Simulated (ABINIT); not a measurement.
# A GW chain in ABINIT: TlBr (Pm-3m), part 3 of 3

How does a plane-wave GW calculation on TlBr (Pm-3m) run from the first input to the gap?

ABINIT 10.8.3; PBE and many-body steps on it, plane waves. Known limits of the many-body steps: not at the basis limit; no spin-orbit coupling; coarse k mesh.

So far. Step 4 (Empty states on the mesh, 4×4×4 mesh, 192 bands): On this mesh the gap is 1.862 eV. Step 5 (Screening, 4×4×4 mesh, 184 bands, screening to 163.3 eV): Local fields lower ε∞ by 14 %. On a Γ-centred mesh this coarse the value itself is usually too large, while a short band sum pulls it down.

## Step 6: Self-energy, 4×4×4 mesh, 184 bands, screening to 163.3 eV

The self-energy is evaluated for the states that the input lists, and the levels follow from it, in one-shot runs by the linearised quasiparticle equation.

This step: G0W0 on PBE, plane waves, norm-conserving pseudopotentials.

run.abi reads:

```
acell 3*1.0 Angstrom
rprim 
  3.980000000000 0.000000000000 0.000000000000
  0.000000000000 3.980000000000 0.000000000000
  0.000000000000 0.000000000000 3.980000000000
ntypat 2
znucl 81 35
natom 2
typat 1 2
xred 
  0.000000000000 0.000000000000 0.000000000000
  0.500000000000 0.500000000000 0.500000000000
pp_dirpath "pseudos"
pseudos "Tl.upf, Br.upf"
ecut 34
ngkpt 4 4 4
nshiftk 1
shiftk 0 0 0
kptopt 1
chksymbreak 0
istwfk *1
occopt 1
irdwfk 1
optdriver 4
nband 184
gwcalctyp 0
ecutsigx 34
symsigma 1
nkptgw 2
kptgw 
  0.5000000000 0.0000000000 0.0000000000
  0.0000000000 0.0000000000 0.0000000000
bdgw 
  17 22
  17 21
ecuteps 6
irdscr 1
ppmodel 1
indata_prefix "in"
outdata_prefix "out"
tmpdata_prefix "tmp"
```

Started as:

```
$ OMP_NUM_THREADS=1 mpirun -n 8 abinit run.abi > log
```

Numbers of over 12 decimals in the logs are rounded to 6 here.

Output:

```text
.Version 10.8.3 of ABINIT. v10.8.2 released Aug 2026.

 Symmetries : space group Pm -3 m (#221); Bravais cP (primitive cubic)
[... echo of the input left out ...]
== DATASET  1 ==================================================================
-   mpi_nproc: 8, omp_nthreads: 1 (-1 if OMP is not activated)

--- !DatasetInfo
iteration_state: {dtset: 1, }
dimensions: {natom: 2, nkpt: 10, mband: 184, nsppol: 1, nspinor: 1, nspden: 1, mpw: 4068, }
cutoff_energies: {ecut:  34.0, pawecutdg:  -1.0, }
electrons: {nelect:   3.80000000E+01, charge:   0.00000000E+00, occopt:   1.00000000E+00, tsmear:   1.00000000E-02, }

 SIGMA: Calculation of the GW corrections

 Based on a program developped by R.W. Godby, V. Olevano, G. Onida, and L. Reining.
 Incorporated in ABINIT by V. Olevano, G.-M. Rignanese, and M. Torrent.
.Using double precision arithmetic ; gwpc =  8

[... cell and pseudopotentials left out ...]
--------------------------------------------------------------------------------

 ==== K-mesh for the wavefunctions ====
 Number of points in the irreducible wedge :    10
[... list of points left out ...]
 Together with 48 symmetry operations and time-reversal symmetry
 yields    64 points in the full Brillouin Zone.

 ==== Q-mesh for screening function ====
 Number of points in the irreducible wedge :    10
[... list of points left out ...]
 Together with 48 symmetry operations and time-reversal symmetry
 yields    64 points in the full Brillouin Zone.

 vcoul_init : cutoff-mode = AUXILIARY_FUNCTION
 q-points for optical limit:   1
     1)      0.000010    0.000020    0.000030
 setmesh: FFT mesh size selected  =    40x   40x   40
          total number of points  =        64000

 Number of electrons calculated from density =   38.0000; Expected =   38.0000
 average of density, n =  0.089318
 r_s =    1.3878
 omega_plasma =   28.8287 [eV]

 === KS Band Gaps ===
  >>>> For spin  1
   Minimum direct gap =   1.8625 [eV], located at k-point      :   0.5000  0.0000  0.0000
   Fundamental gap    =   1.8625 [eV], Top of valence bands at :   0.5000  0.0000  0.0000
                                       Bottom of conduction at :   0.5000  0.0000  0.0000
 SIGMA fundamental parameters:
 PLASMON POLE MODEL  1
 number of plane-waves for SigmaX                 3959
 number of plane-waves for SigmaC and W            305
 number of plane-waves for wavefunctions          3959
 number of bands                                   184
 number of independent spin polarizations            1
 number of spinorial components                      1
 number of k-points in IBZ                          10
 number of q-points in IBZ                          10
 number of symmetry operations                      48
 number of k-points in BZ                           64
 number of q-points in BZ                           64
 number of frequencies for dSigma/dE                 9
 frequency step for dSigma/dE [eV]                0.25
 number of omega for Sigma on real axis              0
 max omega for Sigma on real axis  [eV]           0.00
 zcut for avoiding poles [eV]                     0.10

 EPSILON^-1 parameters (SCR file):
 dimension of the eps^-1 matrix on file            305
 dimension of the eps^-1 matrix used               305
 number of plane-waves for wavefunctions          3959
 number of bands                                   184
 number of q-points in IBZ                          10
 number of frequencies                               2
 number of real frequencies                          1
 number of imag frequencies                          1

 matrix elements of self-energy operator (all in [eV])

 Perturbative Calculation

--- !SelfEnergy_ee
iteration_state: {dtset: 1, }
kpoint     : [   0.500,    0.000,    0.000, ]
spin       : 1
KS_gap     :    1.862
QP_gap     :    3.462
Delta_QP_KS:    1.600
data: !SigmaeeData |
     Band     E0 <VxcDFT>   SigX SigC(E0)      Z dSigC/dE  Sig(E)    E-E0       E
       17   3.024 -14.779 -19.802   2.681   0.795  -0.258 -16.641  -1.862   1.162
       18   3.024 -14.779 -19.802   2.681   0.795  -0.258 -16.641  -1.862   1.162
       19   3.826 -14.940 -18.381   1.548   0.807  -0.239 -16.469  -1.529   2.297
       20   5.688  -9.447  -6.169  -3.194   0.832  -0.202  -9.377   0.071   5.759
       21   9.598 -10.016  -5.523  -3.901   0.825  -0.213  -9.528   0.488  10.086
       22   9.598 -10.016  -5.523  -3.901   0.825  -0.213  -9.528   0.488  10.086

--- !SelfEnergy_ee
iteration_state: {dtset: 1, }
kpoint     : [   0.000,    0.000,    0.000, ]
spin       : 1
KS_gap     :    8.321
QP_gap     :   10.349
Delta_QP_KS:    2.028
data: !SigmaeeData |
     Band     E0 <VxcDFT>   SigX SigC(E0)      Z dSigC/dE  Sig(E)    E-E0       E
       17   2.525 -13.885 -18.874   2.698   0.794  -0.260 -15.703  -1.818   0.707
       18   2.525 -13.885 -18.874   2.698   0.794  -0.260 -15.703  -1.818   0.707
       19   2.525 -13.885 -18.874   2.698   0.794  -0.260 -15.703  -1.818   0.707
       20  10.846  -8.544  -4.214  -4.076   0.826  -0.210  -8.334   0.210  11.056
       21  10.846  -8.544  -4.214  -4.076   0.826  -0.210  -8.334   0.210  11.056

== END DATASET(S) ==============================================================
================================================================================

 -outvars: echo values of variables after computation  --------
           etotal      0.0000000000E+00
            nband         184
             nkpt          10
          spgroup         221
 [... the other variables as echoed above ...]

 Calculation completed.
```

Wall time 24 s (8 MPI ranks of Intel Xeon Platinum 8259CL at 2.50GHz (Skylake/Cascade Lake), shared host); peak memory 1.9 GiB; 3.2 min of CPU time.

Numbers from this step:

| Item | Value |
| --- | --- |
| G0W0 gap on the points computed | 3.462 eV |
| starting gap on the mesh | 1.862 eV |
| k of the valence top | 0.5, 0, 0 |
| k of the conduction bottom | 0.5, 0, 0 |
| Z at the valence top | 0.807 |
| Z at the conduction bottom | 0.832 |
| least direct G0W0 gap on the computed points | 3.462 eV |

The gap on the mesh goes from 1.86 eV to 3.46 eV, a correction of +1.60 eV.

Limits: finite bands, cutoff and mesh; no spin-orbit coupling; coarse k mesh. v1 is the top filled band, c1 the lowest empty one. The levels before and after the correction (eV, zero at the valence-band top of each column):

|  | conduction bottom | valence top |
| --- | --- | --- |
| Kohn-Sham | 1.86 | 0.00 |
| G0W0 | 3.46 | 0.00 |

|  | level | energy (eV) |
| --- | --- | --- |
| Kohn-Sham | (0.5 0 0) v3-v2 | -0.802 |
| Kohn-Sham | (0.5 0 0) v1 | 0.000 |
| Kohn-Sham | (0.5 0 0) c1 | 1.862 |
| Kohn-Sham | (0.5 0 0) c2-c3 | 5.772 |
| G0W0 | (0.5 0 0) v3-v2 | -1.135 |
| G0W0 | (0.5 0 0) v1 | 0.000 |
| G0W0 | (0.5 0 0) c1 | 3.462 |
| G0W0 | (0.5 0 0) c2-c3 | 7.789 |

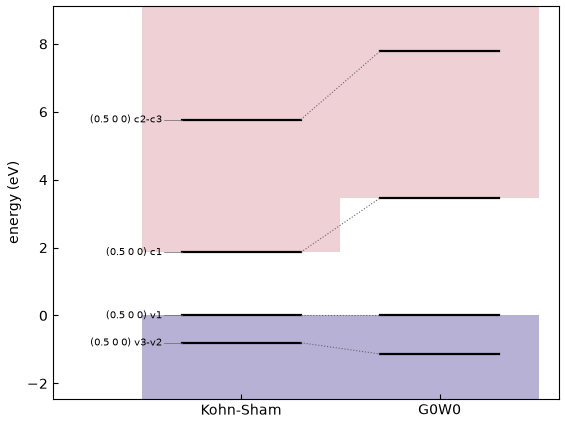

Levels before and after the correction. Shaded: valence and conduction bands.

## Step 7: Where the time went

Times are wall times on 8 MPI ranks of Intel Xeon Platinum 8259CL at 2.50GHz (Skylake/Cascade Lake), shared host, good to a factor of about two.

| step | time | share | memory (GiB) |
| --- | --- | --- | --- |
| ground state | 19 s | 8 % | 0.63 |
| bands along the symmetry lines | 21 s | 8 % | 0.61 |
| empty states on the mesh | 1.7 min | 40 % | 7.5 |
| screening | 86 s | 34 % | 2.0 |
| self-energy | 24 s | 10 % | 1.9 |

## Step 8: What came out

| Item | Value |
| --- | --- |
| PBE gap | 1.86 eV, direct |
| G0W0 gap on the mesh | 3.46 eV |
| GW settings | 4×4×4 mesh, 184 bands, screening to 163.3 eV, Godby-Needs plasmon pole |
| known limits | not at the basis limit; no spin-orbit coupling; coarse k mesh |

**Reading.** G0W0 moves the gap on the mesh from 1.86 eV to 3.46 eV (+1.60 eV), with Z of 0.81 and 0.83 at the edges. Local fields lower the RPA ε∞ on this mesh from 7.55 to 6.52; a Γ-centred mesh this coarse tends to raise both, most where the direct gap is narrow, while a short band sum lowers them. Only 2 of the mesh's irreducible points were corrected, so a valley elsewhere could overtake. Bands and cutoff are finite, so the gap is not at the basis limit. The miss can reach some tenths of an eV and take either sign; the mesh is an error of its own. In the G0W0 run levels were corrected at 2 k points alone, so a gap called «on the mesh» is the least over those, and an edge elsewhere would be missed. The 4×4×4 mesh is coarse for this cell, which bears on the long-range parts of exchange and screening. Where an edge is built on 6p states of lead, bismuth or thallium, scalar-relativistic gaps usually stand too wide, by a few tenths to over one eV. The many-body steps are scalar-relativistic: spin-orbit coupling is not in them.

[Paths, hosts, dates, memory and timing lines, banners, echoed tables and standing remarks are left out of the program output.]

[Logs are printed without paths, hosts, clocks, repeated set-up lines and the standing remarks that a program may print on its own settings, such as how far it seeks lower states.]

[Runs of the session that timed out or met a known fault of the program may be left out.]

[Hosts, paths, dates, database ids (printed as entryN), source tags and the programs' standing remarks are cut or masked in the printed files.]

[G0W0 gaps are taken among the corrected bands and points alone; a level outside them can change the order at an edge.]

[Where the unnamed code stands beside ABINIT at settings called matched, ABINIT's density can come from a denser mesh and the files from another edition; pairs whose starting gaps differed by over 0.03 eV were left out, so agreement reads better than it is.]
